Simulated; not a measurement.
# Ir: geometry relaxation (part 1 of 2)

The run: geometry relaxation of Ir (2 atoms in the cell). Method and program: DFT r2SCAN, scalar-relativistic, plane waves, PAW, no spin polarisation.

The structure was made by swapping elements on the sites of another compound; it need not be a known phase. It belongs to a series of runs on one base structure; here: Sn -> Ir on all its sites, cell and atoms relaxed.

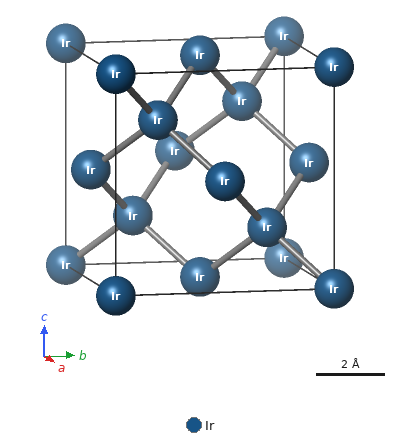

*The input geometry (ball-and-stick view of the cell 4 times as large as that of the calculation, set on its symmetry axes, seen at an oblique angle).*

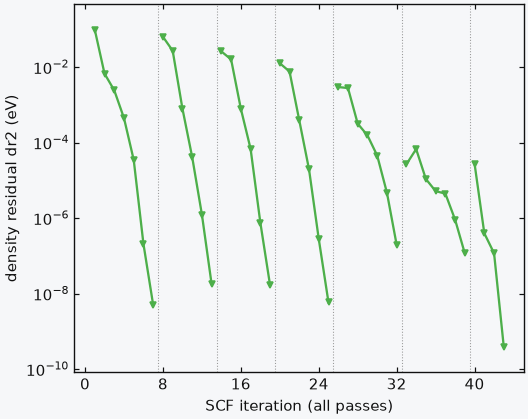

*Convergence of the self-consistent field: density residual dr2 against the SCF iteration. The dotted lines part the SCF passes of the relaxation: geometry steps, rejected trials and re-solves on a re-selected basis.*

The 7 passes take 4 to 7 iterations each, 43 in all.

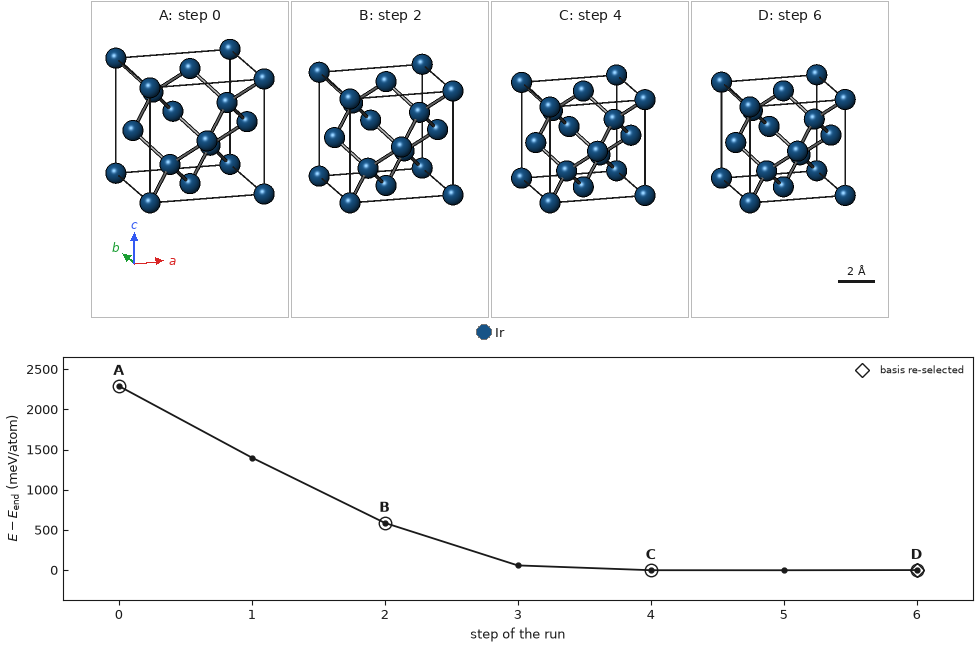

*Frames of the relaxation (ball-and-stick view of the cell 4 times as large as that of the calculation, set on its symmetry axes, seen slightly off an axis) above the curves, on which the letters mark them (the first geometry is step 0 here and step 1 in the log).*

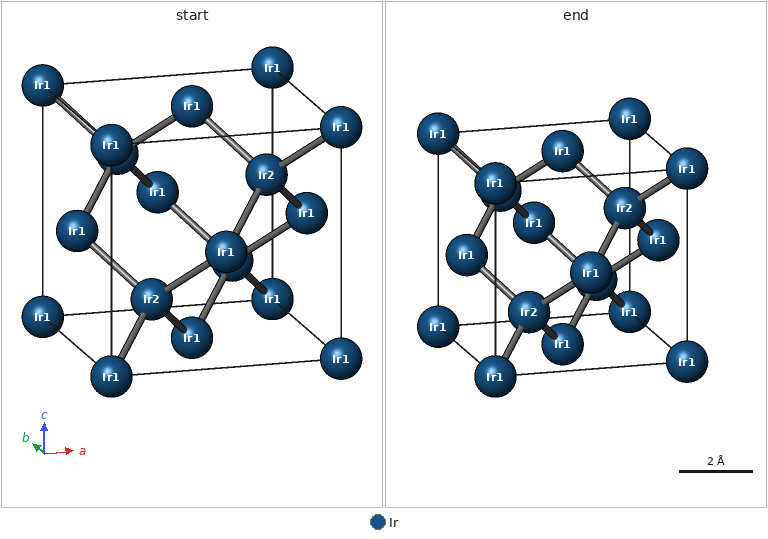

*Before (left) and after (right) the relaxation, at one scale (ball-and-stick view of the cell 4 times as large as that of the calculation, set on its symmetry axes, seen slightly off an axis).*

Over 5 geometry steps the energy falls by 2293 meV per atom. All forces vanish by symmetry, so only the cell relaxes. The pressure goes from −26.58 to −0.04 GPa. No atom moves by more than 0.005 Å relative to the cell. The volume changes by −41.9 %, with a = b = c 6.628 → 5.530 Å (−16.6 %). Among the contacts that change: Ir1–Ir2 2.870 → 2.394 Å. The space group stays Fd-3m (No. 227). A last SCF at the same geometry on a re-selected plane-wave basis shifts the energy by +2.2 meV per atom. (Atoms are counted from 1 in the order of the input.)

The input and output of the run follow.

Input file:
```yaml
crystal:
  lattice:
    - [0.0, 3.3142491323, 3.3142491323]
    - [3.3142491323, 0.0, 3.3142491323]
    - [3.3142491323, 3.3142491323, 0.0]
  atoms:
    - { symbol: Ir, position: [0.0, 0.0, 0.0] }
    - { symbol: Ir, position: [0.25, 0.25, 0.25] }
basis:
  ecutwfc: 500
kpoints:
  mp_grid: { grid: [6, 6, 6] }
hamiltonian:
  xc: r2scan
scf:
  occupations: { method: gaussian, width: 0.1 }
output:
  forces: true
  stress: true
  eigenvalues: true
relax:
  adjacent_minimum: "off"
  f_tol: 0.05
  max_steps: 60
  cell: { stress_tol: 0.5 }
```

Launched with:
```bash
dft run input.yaml --threads 1 --pin off --max-ram 2560MiB --backend cpu --events-out ev --progress --plain --runs-dir out
```

The program's output:
```
Engine: dft, x86_64-unknown-linux-gnu
Pseudopotentials: kind: paw
Pseudopotential: Ir, paw, valence charge 17, recommended cutoff 500 eV (meta_gga), Ir.paw
Functional definition: r2SCAN
  parameter k0 = 0.174
  parameter k1 = 0.065
  parameter a1 = 4.9479
  exchange = r2scan_x(k0 = k0, k1 = k1, a1 = a1)
  correlation = r2scan_c
Crystal: 2 atoms, lattice volume = 72.809 Å³
Basis set: ecut = 500 eV, 1837 PW (Γ), exchange–correlation on 144×144×144 points (64 copies of the dense FFT grid, shifted against one another)
Bands: 21, of which v1, the nominal top of the filled ones, is band 17 counted from 1 (16 counted from 0)
Symmetry: 48 space group operations
Space group: Fd-3m (ITA 227), of the structure as read, at distance tolerance 4.2e-5 Å
k-points: 16 of 216
Non-local potential: Ir, projectors of the file, l = 0: 3, l = 1: 2, l = 2: 2, l = 3: 1
PAW form: soft (Blöchl's): semilocal exchange-correlation on the pseudo side does not see the compensation charge
PAW frozen core: Ir, regenerated for the run's functional (the file was generated under x = pbe(κ = 0.804, μ = 0.2195149727645171), c = pbe(β = 0.06672455060314922))
PAW one-centre angular grid: Ir, 590 points (default); XC on 160 Gauss nodes
Initial density: superposition of atomic densities (neutral atoms: chi_scale 0, normalization atom), corrected by the library's trained network
Initial wavefunctions: pseudopotential atomic-orbital guess
Functional: x = r2scan, c = r2scan; τ floored in thin density (d = 2e-4 eV/Å³)
SCF iter   1: F=—  HF=-23890.840493 eV  |F-HF|=—  |Δ(HF+E_count)|=         —  Δρ=1.21e-2  dr2=9.77e-2  dr2_τ=4.64e-2  ethr=1.77e-3  ⟨swp⟩=5.6  Hψ=1355  notcnv=0
preconditioner: auto → LDOS  [metal: Δε(μ)=0.031 eV  Ē_g=3.869 eV  σ=0.100 eV  W_gap=0.17  n_scr=14 (ndim 8)  ℏωp=18.5 eV  f_vac=0.175  D(μ)=6.97/eV (n_scr^D=88)  β→1.0]
SCF iter   2: F=—  HF=-23890.836117 eV  |F-HF|=—  |Δ(HF+E_count)|=   4.38e-3  Δρ=3.51e-3  dr2=6.71e-3  dr2_τ=7.85e-3  ethr=2.87e-4  ⟨swp⟩=2.0  Hψ=672  notcnv=0
SCF iter   3: F=—  HF=-23890.838022 eV  |F-HF|=—  |Δ(HF+E_count)|=   1.90e-3  Δρ=1.47e-3  dr2=2.42e-3  dr2_τ=3.47e-4  ethr=1.97e-5  ⟨swp⟩=2.0  Hψ=584  notcnv=0
SCF iter   4: F=—  HF=-23890.837627 eV  |F-HF|=—  |Δ(HF+E_count)|=   3.95e-4  Δρ=6.31e-4  dr2=4.44e-4  dr2_τ=8.25e-6  ethr=7.11e-6  ⟨swp⟩=2.1  Hψ=471  notcnv=0
SCF iter   5: F=—  HF=-23890.837564 eV  |F-HF|=—  |Δ(HF+E_count)|=   6.30e-5  Δρ=1.67e-4  dr2=3.46e-5  dr2_τ=6.40e-7  ethr=1.31e-6  ⟨swp⟩=2.6  Hψ=473  notcnv=0
SCF iter   6: F=—  HF=-23890.837561 eV  |F-HF|=—  |Δ(HF+E_count)|=   3.20e-6  Δρ=1.41e-5  dr2=2.05e-7  dr2_τ=4.25e-9  ethr=1.02e-7  ⟨swp⟩=2.0  Hψ=467  notcnv=0
SCF iter   7: F=-23890.837561 eV  HF=-23890.837561 eV  |F-HF|=2.42e-9  |Δ(HF+E_count)|=   1.91e-8  Δρ=2.09e-6  dr2=4.92e-9  dr2_τ=2.70e-10  ethr=2.94e-10  ⟨swp⟩=4.9  Hψ=1366  notcnv=0
SCF 1 converged in 7 iterations: F = -23890.837561 eV  dr2 = 4.92e-9
  greatest PAW one-centre occupation: 1.000 electrons in one spin orbital (limit 2), on the Ir atom at site 1 (counted from 0), in its partial waves of l = 0
relax step   1: F+E_penalty+E_count = -23890.83756082 eV  Δ(F+E_penalty+E_count) = +0.000e0 eV  max|allowed force component| = 1.156e-18 eV/Å  Δτ_max = 0.0000 Å  P = -26.584 GPa  Ω = 72.809 Å³  (7 SCF iters, dr2 threshold 1.00e-7 eV, accepted)
Crystal: 2 atoms, lattice volume = 62.671 Å³
Basis set: ecut = 500 eV, 1639 PW (Γ), exchange–correlation on 144×144×144 points (64 copies of the dense FFT grid, shifted against one another)
Initial density: handed on by an earlier stage of this run
Initial wavefunctions: those handed on with the density
iter 1 solved again at ethr=1.87e-4 eV; its pass at ethr=3.10e-3 eV (dr2=6.35e-2 eV) is discarded
SCF iter   1: F=—  HF=-23891.674209 eV  |F-HF|=—  |Δ(HF+E_count)|=         —  Δρ=1.08e-2  dr2=6.33e-2  dr2_τ=1.21e0  ethr=1.87e-4  ⟨swp⟩=1.0  Hψ=2016  notcnv=0
preconditioner: auto → LDOS  [metal: Δε(μ)=0.052 eV  Ē_g=4.542 eV  σ=0.100 eV  W_gap=0.29  n_scr=14 (ndim 8)  ℏωp=19.9 eV  f_vac=0.124  D(μ)=3.98/eV (n_scr^D=50)  β→1.0]
SCF iter   2: F=—  HF=-23892.622067 eV  |F-HF|=—  |Δ(HF+E_count)|=   9.48e-1  Δρ=7.28e-3  dr2=2.71e-2  dr2_τ=1.09e-2  ethr=1.86e-4  ⟨swp⟩=2.1  Hψ=658  notcnv=0
SCF iter   3: F=—  HF=-23892.618285 eV  |F-HF|=—  |Δ(HF+E_count)|=   3.78e-3  Δρ=1.80e-3  dr2=7.96e-4  dr2_τ=1.33e-4  ethr=7.96e-5  ⟨swp⟩=2.2  Hψ=601  notcnv=0
SCF iter   4: F=—  HF=-23892.618972 eV  |F-HF|=—  |Δ(HF+E_count)|=   6.86e-4  Δρ=3.90e-4  dr2=4.16e-5  dr2_τ=7.69e-6  ethr=2.34e-6  ⟨swp⟩=2.2  Hψ=516  notcnv=0
SCF iter   5: F=—  HF=-23892.619004 eV  |F-HF|=—  |Δ(HF+E_count)|=   3.18e-5  Δρ=7.26e-5  dr2=1.24e-6  dr2_τ=2.41e-7  ethr=1.22e-7  ⟨swp⟩=2.2  Hψ=534  notcnv=0
SCF iter   6: F=-23892.619005 eV  HF=-23892.619005 eV  |F-HF|=2.04e-8  |Δ(HF+E_count)|=   1.02e-6  Δρ=7.58e-6  dr2=1.76e-8  dr2_τ=1.89e-9  ethr=5.88e-10  ⟨swp⟩=6.2  Hψ=1569  notcnv=0
SCF 2 converged in 6 iterations: F = -23892.619005 eV  dr2 = 1.76e-8
relax step   2: F+E_penalty+E_count = -23892.61900480 eV  Δ(F+E_penalty+E_count) = -1.781e0 eV  max|allowed force component| = 2.776e-17 eV/Å  Δτ_max = 0.0000 Å  P = -29.153 GPa  Ω = 62.671 Å³  energy of the carried Pulay correction = +3.226e-3 eV  (6 SCF iters, dr2 threshold 2.00e-7 eV, accepted)
Crystal: 2 atoms, lattice volume = 53.521 Å³
Basis set: ecut = 500 eV, 1363 PW (Γ), exchange–correlation on 144×144×144 points (64 copies of the dense FFT grid, shifted against one another)
iter 1 solved again at ethr=7.62e-5 eV; its pass at ethr=3.10e-3 eV (dr2=2.59e-2 eV) is discarded
SCF iter   1: F=—  HF=-23893.271624 eV  |F-HF|=—  |Δ(HF+E_count)|=         —  Δρ=9.22e-3  dr2=2.59e-2  dr2_τ=1.45e0  ethr=7.62e-5  ⟨swp⟩=1.0  Hψ=2024  notcnv=0
preconditioner: auto → LDOS  [metal: Δε(μ)=0.070 eV  Ē_g=5.378 eV  σ=0.100 eV  W_gap=0.36  n_scr=14 (ndim 8)  ℏωp=21.5 eV  f_vac=0.054  D(μ)=2.69/eV (n_scr^D=26)  β→1.0]
SCF iter   2: F=—  HF=-23894.247337 eV  |F-HF|=—  |Δ(HF+E_count)|=   9.76e-1  Δρ=5.88e-3  dr2=1.59e-2  dr2_τ=4.41e-3  ethr=7.60e-5  ⟨swp⟩=2.1  Hψ=672  notcnv=0
SCF iter   3: F=—  HF=-23894.244345 eV  |F-HF|=—  |Δ(HF+E_count)|=   2.99e-3  Δρ=1.55e-3  dr2=7.84e-4  dr2_τ=1.05e-4  ethr=4.69e-5  ⟨swp⟩=2.4  Hψ=612  notcnv=0
SCF iter   4: F=—  HF=-23894.244792 eV  |F-HF|=—  |Δ(HF+E_count)|=   4.46e-4  Δρ=5.41e-4  dr2=6.82e-5  dr2_τ=3.51e-5  ethr=2.31e-6  ⟨swp⟩=2.0  Hψ=480  notcnv=0
SCF iter   5: F=—  HF=-23894.244805 eV  |F-HF|=—  |Δ(HF+E_count)|=   1.30e-5  Δρ=7.19e-5  dr2=7.61e-7  dr2_τ=2.21e-7  ethr=2.01e-7  ⟨swp⟩=2.5  Hψ=580  notcnv=0
SCF iter   6: F=-23894.244807 eV  HF=-23894.244807 eV  |F-HF|=3.67e-10  |Δ(HF+E_count)|=   2.02e-6  Δρ=5.49e-6  dr2=1.66e-8  dr2_τ=4.42e-9  ethr=5.88e-10  ⟨swp⟩=5.9  Hψ=1571  notcnv=0
SCF 3 converged in 6 iterations: F = -23894.244807 eV  dr2 = 1.66e-8
relax step   3: F+E_penalty+E_count = -23894.24480683 eV  Δ(F+E_penalty+E_count) = -1.626e0 eV  max|allowed force component| = 3.874e-17 eV/Å  Δτ_max = 0.0000 Å  P = -26.345 GPa  Ω = 53.521 Å³  energy of the carried Pulay correction = +6.584e-3 eV  (6 SCF iters, dr2 threshold 2.00e-7 eV, accepted)
Crystal: 2 atoms, lattice volume = 45.308 Å³
Basis set: ecut = 500 eV, 1139 PW (Γ), exchange–correlation on 144×144×144 points (64 copies of the dense FFT grid, shifted against one another)
iter 1 solved again at ethr=3.71e-5 eV; its pass at ethr=3.10e-3 eV (dr2=1.26e-2 eV) is discarded
SCF iter   1: F=—  HF=-23894.311006 eV  |F-HF|=—  |Δ(HF+E_count)|=         —  Δρ=8.53e-3  dr2=1.26e-2  dr2_τ=1.75e0  ethr=3.71e-5  ⟨swp⟩=1.0  Hψ=2061  notcnv=0
preconditioner: auto → LDOS  [insulator: Δε(μ)=0.159 eV  Ē_g=6.451 eV  σ=0.100 eV  W_gap=0.73  n_scr=14 (ndim 8)  ℏωp=23.4 eV  f_vac=0.011  D(μ)=1.95/eV (n_scr^D=14)  ε∞_Penn≈14.2  β→1.0]
SCF iter   2: F=—  HF=-23895.304295 eV  |F-HF|=—  |Δ(HF+E_count)|=   9.93e-1  Δρ=4.12e-3  dr2=7.61e-3  dr2_τ=1.30e-3  ethr=3.71e-5  ⟨swp⟩=2.2  Hψ=676  notcnv=0
SCF iter   3: F=—  HF=-23895.303129 eV  |F-HF|=—  |Δ(HF+E_count)|=   1.17e-3  Δρ=1.13e-3  dr2=3.86e-4  dr2_τ=1.72e-4  ethr=2.24e-5  ⟨swp⟩=2.2  Hψ=570  notcnv=0
SCF iter   4: F=—  HF=-23895.303369 eV  |F-HF|=—  |Δ(HF+E_count)|=   2.40e-4  Δρ=2.96e-4  dr2=1.95e-5  dr2_τ=1.29e-5  ethr=1.14e-6  ⟨swp⟩=2.0  Hψ=553  notcnv=0
SCF iter   5: F=—  HF=-23895.303355 eV  |F-HF|=—  |Δ(HF+E_count)|=   1.43e-5  Δρ=4.85e-5  dr2=2.79e-7  dr2_τ=7.04e-8  ethr=5.74e-8  ⟨swp⟩=2.2  Hψ=555  notcnv=0
SCF iter   6: F=-23895.303355 eV  HF=-23895.303355 eV  |F-HF|=5.38e-10  |Δ(HF+E_count)|=   4.30e-7  Δρ=4.79e-6  dr2=5.79e-9  dr2_τ=7.14e-10  ethr=5.88e-10  ⟨swp⟩=5.2  Hψ=1455  notcnv=0
SCF 4 converged in 6 iterations: F = -23895.303355 eV  dr2 = 5.79e-9
relax step   4: F+E_penalty+E_count = -23895.30335522 eV  Δ(F+E_penalty+E_count) = -1.059e0 eV  max|allowed force component| = 5.378e-17 eV/Å  Δτ_max = 0.0000 Å  P = -11.749 GPa  Ω = 45.308 Å³  energy of the carried Pulay correction = +1.004e-2 eV  (6 SCF iters, dr2 threshold 2.00e-7 eV, accepted)
Crystal: 2 atoms, lattice volume = 42.037 Å³
Basis set: ecut = 500 eV, 1067 PW (Γ), exchange–correlation on 144×144×144 points (64 copies of the dense FFT grid, shifted against one another)
iter 1 solved again at ethr=7.47e-6 eV; its pass at ethr=3.10e-3 eV (dr2=2.54e-3 eV) is discarded
```

Cost: the r2SCAN cell relaxation behind this (2 atoms in its input) took 10 s of wall time on one thread of AMD EPYC 9R45 (Zen 5), with a peak memory of 0.57 GiB. The host was shared, so the time is rough. The program was a development build.
